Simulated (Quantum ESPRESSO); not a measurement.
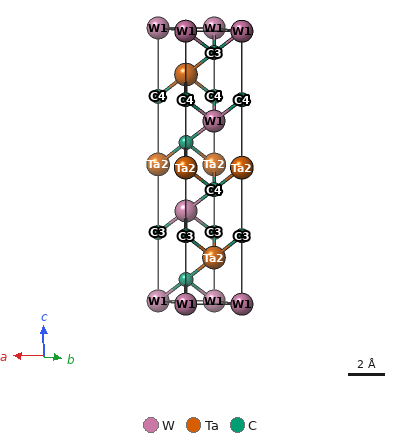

**Figure 1.** The structure (ball-and-stick view of the cell 3 times as large as that of the calculation, set on its symmetry axes, seen at an oblique angle; atoms are numbered from 1 in the order of the input). Near neighbours in the crystal (not all of them lie inside the picture): W has 6 C at 2.21 Å; Ta has 6 C at 2.23 Å; C has 3 Ta at 2.23 Å and 3 W at 2.21 Å.

**Band-structure run, with input and output: TaWC2 (part 1 of 3)**

- system: TaWC2 (R-3m, 4 atoms in the cell)
- method: Kohn-Sham DFT of a periodic cell, r2SCAN, SG15 PBE 1.2, no spin polarisation (Quantum ESPRESSO 7.5)

The structure derives from a Materials Project entry.

## The input
```
&CONTROL
  calculation = 'scf'
  prefix = 'pwscf'
  outdir = './tmp'
  pseudo_dir = './pseudo'
  tprnfor = .true.
  tstress = .true.
  disk_io = 'low'
/
&SYSTEM
  ibrav = 0
  celldm(1) = 8
  nat = 4
  ntyp = 3
  ecutwfc = 88
  nbnd = 42
  input_dft = 'r2scan'
  occupations = 'smearing'
  smearing = 'fd'
  degauss = 0.00367493
  nosym = .true.
/
&ELECTRONS
  conv_thr = 1d-08
  electron_maxstep = 120
  mixing_beta = 0.5
/
ATOMIC_SPECIES
W    183.8400 W_ONCV_PBE-1.2.upf
Ta   180.9479 Ta_ONCV_PBE-1.2.upf
C     12.0110 C_ONCV_PBE-1.2.upf
CELL_PARAMETERS alat
  0.3712969667141   0.2143684036751   1.2050829964868
 -0.3712969667141   0.2143684036751   1.2050829964868
  0.0000000000000  -0.4287368073738   1.2050829964868
ATOMIC_POSITIONS crystal
W      0.0000000000    0.0000000000    0.0000000000
Ta     0.5000000000    0.5000000000    0.5000000000
C      0.2509330000    0.2509330000    0.2509330000
C      0.7490670000    0.7490670000    0.7490670000
K_POINTS automatic
5 5 5 0 0 0
```

## File bands.in
```
&CONTROL
  calculation = 'bands'
  prefix = 'pwscf'
  outdir = './tmp'
  pseudo_dir = './pseudo'
  disk_io = 'low'
  verbosity = 'high'
/
&SYSTEM
  ibrav = 0
  celldm(1) = 8
  nat = 4
  ntyp = 3
  ecutwfc = 88
  nbnd = 42
  input_dft = 'r2scan'
  occupations = 'smearing'
  smearing = 'fd'
  degauss = 0.00367493
  nosym = .true.
/
&ELECTRONS
  conv_thr = 1d-08
  electron_maxstep = 120
  mixing_beta = 0.5
  diago_full_acc = .true.
  startingwfc = 'random'
/
ATOMIC_SPECIES
W    183.8400 W_ONCV_PBE-1.2.upf
Ta   180.9479 Ta_ONCV_PBE-1.2.upf
C     12.0110 C_ONCV_PBE-1.2.upf
CELL_PARAMETERS alat
  0.3712969667141   0.2143684036751   1.2050829964868
 -0.3712969667141   0.2143684036751   1.2050829964868
  0.0000000000000  -0.4287368073738   1.2050829964868
ATOMIC_POSITIONS crystal
W      0.0000000000    0.0000000000    0.0000000000
Ta     0.5000000000    0.5000000000    0.5000000000
C      0.2509330000    0.2509330000    0.2509330000
C      0.7490670000    0.7490670000    0.7490670000
K_POINTS crystal
60
 0.0000000000  0.0000000000  0.0000000000 1
 0.0625000000  0.0000000000  0.0000000000 1
 0.1250000000  0.0000000000  0.0000000000 1
 0.1875000000  0.0000000000  0.0000000000 1
 0.2500000000  0.0000000000  0.0000000000 1
 0.3125000000  0.0000000000  0.0000000000 1
 0.3750000000  0.0000000000  0.0000000000 1
 0.4375000000  0.0000000000  0.0000000000 1
 0.5000000000  0.0000000000  0.0000000000 1
 0.5000000000  0.0375524969 -0.0375524969 1
 0.5000000000  0.0751049939 -0.0751049939 1
 0.5000000000  0.1126574908 -0.1126574908 1
 0.5000000000  0.1502099878 -0.1502099878 1
 0.5000000000  0.1877624847 -0.1877624847 1
 0.8122375153  0.5000000000  0.1877624847 1
 0.7775444580  0.5000000000  0.2224555420 1
 0.7428514008  0.5000000000  0.2571485992 1
 0.7081583435  0.5000000000  0.2918416565 1
 0.6734652863  0.5000000000  0.3265347137 1
 0.6387722290  0.5000000000  0.3612277710 1
 0.6040791718  0.5000000000  0.3959208282 1
 0.5693861145  0.5000000000  0.4306138855 1
 0.5346930573  0.5000000000  0.4653069427 1
 0.5000000000  0.5000000000  0.5000000000 1
 0.3750000000  0.3750000000  0.3750000000 1
 0.2500000000  0.2500000000  0.2500000000 1
 0.1250000000  0.1250000000  0.1250000000 1
 0.0000000000  0.0000000000  0.0000000000 1
 0.0312619311  0.0000000000 -0.0312619311 1
 0.0625238622  0.0000000000 -0.0625238622 1
 0.0937857934  0.0000000000 -0.0937857934 1
 0.1250477245  0.0000000000 -0.1250477245 1
 0.1563096556  0.0000000000 -0.1563096556 1
 0.1875715867  0.0000000000 -0.1875715867 1
 0.2188335179  0.0000000000 -0.2188335179 1
 0.2500954490  0.0000000000 -0.2500954490 1
 0.2813573801  0.0000000000 -0.2813573801 1
 0.3126193112  0.0000000000 -0.3126193112 1
 0.3438812424  0.0000000000 -0.3438812424 1
 0.6561187576  0.3438812424  0.0000000000 1
 0.6248950061  0.3751049939  0.0000000000 1
 0.5936712546  0.4063287454  0.0000000000 1
 0.5624475031  0.4375524969  0.0000000000 1
 0.5312237515  0.4687762485  0.0000000000 1
 0.5000000000  0.5000000000  0.0000000000 1
 0.6561187576  0.6561187576  0.1877624847 1
 0.6405068819  0.6405068819  0.2189862363 1
 0.6248950061  0.6248950061  0.2502099878 1
 0.6092831303  0.6092831303  0.2814337393 1
 0.5936712546  0.5936712546  0.3126574908 1
 0.5780593788  0.5780593788  0.3438812424 1
 0.5624475031  0.5624475031  0.3751049939 1
 0.5468356273  0.5468356273  0.4063287454 1
 0.5312237515  0.5312237515  0.4375524969 1
 0.5156118758  0.5156118758  0.4687762485 1
 0.5000000000  0.5000000000  0.5000000000 1
 0.5000000000  0.0000000000  0.0000000000 1
 0.6040791718  0.1146270808  0.1146270808 1
 0.7081583435  0.2292541616  0.2292541616 1
 0.8122375153  0.3438812424  0.3438812424 1
```

Command:
```bash
OMP_NUM_THREADS=1 mpirun -n 2 pw.x -nk 2 -in pw.in > pw.out
OMP_NUM_THREADS=1 mpirun -n 2 pw.x -nk 2 -in bands.in > bands.out
```

## Log
```
This program is part of the open-source Quantum ESPRESSO suite
     for quantum simulation of materials; please cite
         "P. Giannozzi et al., J. Phys.:Condens. Matter 21 395502 (2009);
         "P. Giannozzi et al., J. Phys.:Condens. Matter 29 465901 (2017);
         "P. Giannozzi et al., J. Chem. Phys. 152 154105 (2020);
          URL
     in publications or presentations arising from this work. More details at

     IMPORTANT: XC functional enforced from input :
     Exchange-correlation= R2SCAN
                           (   0   0   0   0   0 497 498)
     Any further DFT definition will be discarded
     Please, verify this is what you really want

     K-points division:     npool     =       2
     Subspace diagonalization in iterative solution of the eigenvalue problem:
     a serial algorithm will be used

     G-vector sticks info
     --------------------
     sticks:   dense  smooth     PW     G-vecs:    dense   smooth      PW
     Sum        1631    1631    489                32895    32895    5509

     Using Slab Decomposition

     bravais-lattice index     =            0
     lattice parameter (alat)  =       8.0000  a.u.
     unit-cell volume          =     294.6594 (a.u.)^3
     number of atoms/cell      =            4
     number of atomic types    =            3
     number of electrons       =        63.00
     number of Kohn-Sham states=           42
     kinetic-energy cutoff     =      88.0000  Ry
     charge density cutoff     =     352.0000  Ry
     scf convergence threshold =      1.0E-08
     mixing beta               =       0.5000
     number of iterations used =            8  plain     mixing
     Exchange-correlation= R2SCAN
                           (   0   0   0   0   0 497 498)

     celldm(1)=   8.000000  celldm(2)=   0.000000  celldm(3)=   0.000000
     celldm(4)=   0.000000  celldm(5)=   0.000000  celldm(6)=   0.000000

     crystal axes: (cart. coord. in units of alat)
               a(1) = (   0.371297   0.214368   1.205083 )
               a(2) = (  -0.371297   0.214368   1.205083 )
               a(3) = (   0.000000  -0.428737   1.205083 )

     reciprocal axes: (cart. coord. in units 2 pi/alat)
               b(1) = (  1.346631  0.777478  0.276606 )
               b(2) = ( -1.346631  0.777478  0.276606 )
               b(3) = ( -0.000000 -1.554956  0.276606 )

     PseudoPot. # 1 for W  read from file:
     W_ONCV_PBE-1.2.upf
     Pseudo is Norm-conserving, Zval = 28.0
     Generated using ONCVPSP code by D. R. Hamann
     Using radial grid of  602 points,  8 beta functions with:
                l(1) =   0
                l(2) =   0
                l(3) =   1
                l(4) =   1
                l(5) =   2
                l(6) =   2
                l(7) =   3
                l(8) =   3

     PseudoPot. # 2 for Ta read from file:
     Ta_ONCV_PBE-1.2.upf
     Pseudo is Norm-conserving, Zval = 27.0
     Generated using ONCVPSP code by D. R. Hamann
     Using radial grid of  602 points,  8 beta functions with:
                l(1) =   0
                l(2) =   0
                l(3) =   1
                l(4) =   1
                l(5) =   2
                l(6) =   2
                l(7) =   3
                l(8) =   3

     PseudoPot. # 3 for C  read from file:
     C_ONCV_PBE-1.2.upf
     Pseudo is Norm-conserving, Zval =  4.0
     Generated using ONCVPSP code by D. R. Hamann
     Using radial grid of  602 points,  4 beta functions with:
                l(1) =   0
                l(2) =   0
                l(3) =   1
                l(4) =   1

     atomic species   valence    mass     pseudopotential
     W                28.00   183.84000     W ( 1.00)
     Ta               27.00   180.94790     Ta( 1.00)
     C                 4.00    12.01100     C ( 1.00)

     No symmetry found

   Cartesian axes

     site n.     atom                  positions (alat units)
         1        W      tau(   1) = (   0.0000000   0.0000000   0.0000000  )
         2        Ta     tau(   2) = (   0.0000000  -0.0000000   1.8076245  )
         3        C      tau(   3) = (  -0.0000000  -0.0000000   0.9071853  )
         4        C      tau(   4) = (   0.0000000  -0.0000000   2.7080637  )

     number of k points=    63  Fermi-Dirac smearing, width (Ry)=  0.0037
                       cart. coord. in units 2pi/alat
        k(    1) = (   0.0000000   0.0000000   0.0000000), wk =   0.0160000
        k(    2) = (  -0.0000000  -0.3109911   0.0553212), wk =   0.0320000
        k(    3) = (  -0.0000000  -0.6219822   0.1106424), wk =   0.0320000
        k(    4) = (  -0.2693262   0.1554956   0.0553212), wk =   0.0320000
        k(    5) = (  -0.2693262  -0.1554956   0.1106424), wk =   0.0320000
        k(    6) = (  -0.2693262  -0.4664867   0.1659637), wk =   0.0320000
        k(    7) = (  -0.2693262   0.7774778  -0.0553212), wk =   0.0320000
        k(    8) = (  -0.2693262   0.4664867   0.0000000), wk =   0.0320000
        k(    9) = (  -0.5386524   0.3109911   0.1106424), wk =   0.0320000
        k(   10) = (  -0.5386524   0.0000000   0.1659637), wk =   0.0320000
        k(   11) = (  -0.5386524  -0.3109911   0.2212849), wk =   0.0320000
        k(   12) = (  -0.5386524   0.9329733   0.0000000), wk =   0.0320000
        k(   13) = (  -0.5386524   0.6219822   0.0553212), wk =   0.0320000
        k(   14) = (   0.2693262   0.1554956   0.0553212), wk =   0.0320000
        k(   15) = (   0.2693262  -0.1554956   0.1106424), wk =   0.0320000
        k(   16) = (   0.2693262  -0.4664867   0.1659637), wk =   0.0320000
        k(   17) = (   0.2693262   0.7774778  -0.0553212), wk =   0.0320000
        k(   18) = (   0.2693262   0.4664867   0.0000000), wk =   0.0320000
        k(   19) = (   0.0000000   0.3109911   0.1106424), wk =   0.0320000
        k(   20) = (   0.0000000   0.0000000   0.1659637), wk =   0.0320000
        k(   21) = (   0.0000000  -0.3109911   0.2212849), wk =   0.0320000
        k(   22) = (   0.0000000   0.9329733   0.0000000), wk =   0.0320000
        k(   23) = (   0.0000000   0.6219822   0.0553212), wk =   0.0320000
        k(   24) = (  -0.2693262   0.4664867   0.1659637), wk =   0.0320000
        k(   25) = (  -0.2693262   0.1554956   0.2212849), wk =   0.0320000
        k(   26) = (  -0.2693262  -0.1554956   0.2766061), wk =   0.0320000
        k(   27) = (  -0.2693262   1.0884689   0.0553212), wk =   0.0320000
        k(   28) = (  -0.2693262   0.7774778   0.1106424), wk =   0.0320000
        k(   29) = (   0.8079786  -0.1554956  -0.0553212), wk =   0.0320000
        k(   30) = (   0.8079786  -0.4664867  -0.0000000), wk =   0.0320000
        k(   31) = (   0.8079786  -0.7774778   0.0553212), wk =   0.0320000
        k(   32) = (   0.8079786   0.4664867  -0.1659637), wk =   0.0320000
        k(   33) = (   0.8079786   0.1554956  -0.1106424), wk =   0.0320000
        k(   34) = (   0.5386524   0.0000000   0.0000000), wk =   0.0320000
        k(   35) = (   0.5386524  -0.3109911   0.0553212), wk =   0.0320000
        k(   36) = (   0.5386524  -0.6219822   0.1106424), wk =   0.0320000
        k(   37) = (   0.5386524   0.6219822  -0.1106424), wk =   0.0320000
        k(   38) = (   0.5386524   0.3109911  -0.0553212), wk =   0.0320000
        k(   39) = (   0.5386524   0.3109911   0.1106424), wk =   0.0320000
        k(   40) = (   0.5386524   0.0000000   0.1659637), wk =   0.0320000
        k(   41) = (   0.5386524  -0.3109911   0.2212849), wk =   0.0320000
        k(   42) = (   0.5386524   0.9329733   0.0000000), wk =   0.0320000
        k(   43) = (   0.5386524   0.6219822   0.0553212), wk =   0.0320000
        k(   44) = (   0.2693262   0.4664867   0.1659637), wk =   0.0320000
        k(   45) = (   0.2693262   0.1554956   0.2212849), wk =   0.0320000
        k(   46) = (   0.2693262  -0.1554956   0.2766061), wk =   0.0320000
        k(   47) = (   0.2693262   1.0884689   0.0553212), wk =   0.0320000
        k(   48) = (   0.2693262   0.7774778   0.1106424), wk =   0.0320000
        k(   49) = (   0.0000000   0.6219822   0.2212849), wk =   0.0320000
        k(   50) = (   0.0000000   0.3109911   0.2766061), wk =   0.0320000
        k(   51) = (   0.0000000   0.0000000   0.3319273), wk =   0.0320000
        k(   52) = (   0.0000000   1.2439644   0.1106424), wk =   0.0320000
        k(   53) = (   0.0000000   0.9329733   0.1659637), wk =   0.0320000
        k(   54) = (   1.0773048  -0.0000000   0.0000000), wk =   0.0320000
        k(   55) = (   1.0773048  -0.3109911   0.0553212), wk =   0.0320000
        k(   56) = (   1.0773048  -0.6219822   0.1106424), wk =   0.0320000
        k(   57) = (   1.0773048   0.6219822  -0.1106424), wk =   0.0320000
        k(   58) = (   1.0773048   0.3109911  -0.0553212), wk =   0.0320000
        k(   59) = (   0.8079786   0.1554956   0.0553212), wk =   0.0320000
        k(   60) = (   0.8079786  -0.1554956   0.1106424), wk =   0.0320000
        k(   61) = (   0.8079786  -0.4664867   0.1659637), wk =   0.0320000
        k(   62) = (   0.8079786   0.7774778  -0.0553212), wk =   0.0320000
        k(   63) = (   0.8079786   0.4664867   0.0000000), wk =   0.0320000

     Dense  grid:    32895 G-vectors     FFT dimensions: (  64,  64,  64)

     WARNING: libxc functional with ID  497 depends
      on external parameters: check the user_guide of
      QE if you need to modify them or to check their
      default values.

     WARNING: libxc functional with ID  498 depends
      on external parameters: check the user_guide of
      QE if you need to modify them or to check their
      default values.

     Initial potential from superposition of free atoms

     starting charge      62.8297, renormalised to      63.0000
     Starting wfcs are random

     Self-consistent Calculation

     iteration #  1     ecut=    88.00 Ry     beta= 0.50
     Davidson diagonalization with overlap
     ethr =  1.00E-02,  avg # of iterations = 10.7

     total energy              =   -1060.32367122 Ry
     estimated scf accuracy    <     103.72592484 Ry

     iteration #  2     ecut=    88.00 Ry     beta= 0.50
     Davidson diagonalization with overlap
     ethr =  1.00E-02,  avg # of iterations =  1.0

     total energy              =   -1060.70159812 Ry
     estimated scf accuracy    <      36.26554645 Ry

     iteration #  3     ecut=    88.00 Ry     beta= 0.50
     Davidson diagonalization with overlap
     ethr =  1.00E-02,  avg # of iterations =  1.7

     total energy              =   -1059.86548534 Ry
     estimated scf accuracy    <       9.42820816 Ry

     iteration #  4     ecut=    88.00 Ry     beta= 0.50
     Davidson diagonalization with overlap
     ethr =  1.00E-02,  avg # of iterations =  2.0

     total energy              =   -1060.71927920 Ry
     estimated scf accuracy    <       3.28479297 Ry

     iteration #  5     ecut=    88.00 Ry     beta= 0.50
     Davidson diagonalization with overlap
     ethr =  5.21E-03,  avg # of iterations =  1.1

     total energy              =   -1061.04151756 Ry
     estimated scf accuracy    <       0.13746064 Ry

     iteration #  6     ecut=    88.00 Ry     beta= 0.50
     Davidson diagonalization with overlap
     ethr =  2.18E-04,  avg # of iterations =  2.1

     total energy              =   -1061.05116143 Ry
     estimated scf accuracy    <       0.00590886 Ry

     iteration #  7     ecut=    88.00 Ry     beta= 0.50
     Davidson diagonalization with overlap
     ethr =  9.38E-06,  avg # of iterations =  4.3

     total energy              =   -1061.05146387 Ry
     estimated scf accuracy    <       0.00907116 Ry

     iteration #  8     ecut=    88.00 Ry     beta= 0.50
     Davidson diagonalization with overlap
     ethr =  9.38E-06,  avg # of iterations =  1.0

     total energy              =   -1061.05151641 Ry
     estimated scf accuracy    <       0.00053716 Ry

     iteration #  9     ecut=    88.00 Ry     beta= 0.50
     Davidson diagonalization with overlap
     ethr =  8.53E-07,  avg # of iterations =  1.2

     total energy              =   -1061.05153700 Ry
     estimated scf accuracy    <       0.00010182 Ry

     iteration # 10     ecut=    88.00 Ry     beta= 0.50
     Davidson diagonalization with overlap
     ethr =  1.62E-07,  avg # of iterations =  1.0

     total energy              =   -1061.05153784 Ry
     estimated scf accuracy    <       0.00004006 Ry

     iteration # 11     ecut=    88.00 Ry     beta= 0.50
     Davidson diagonalization with overlap
     ethr =  6.36E-08,  avg # of iterations =  1.0

     total energy              =   -1061.05153886 Ry
     estimated scf accuracy    <       0.00000292 Ry

     iteration # 12     ecut=    88.00 Ry     beta= 0.50
     Davidson diagonalization with overlap
     ethr =  4.64E-09,  avg # of iterations =  2.0
```

Cost: the r2SCAN band structure behind this (4 atoms in its input) needed 38 min (wall time) on 2 MPI ranks of Intel Xeon Platinum 8259CL (Skylake/Cascade Lake). The host was shared with other jobs.
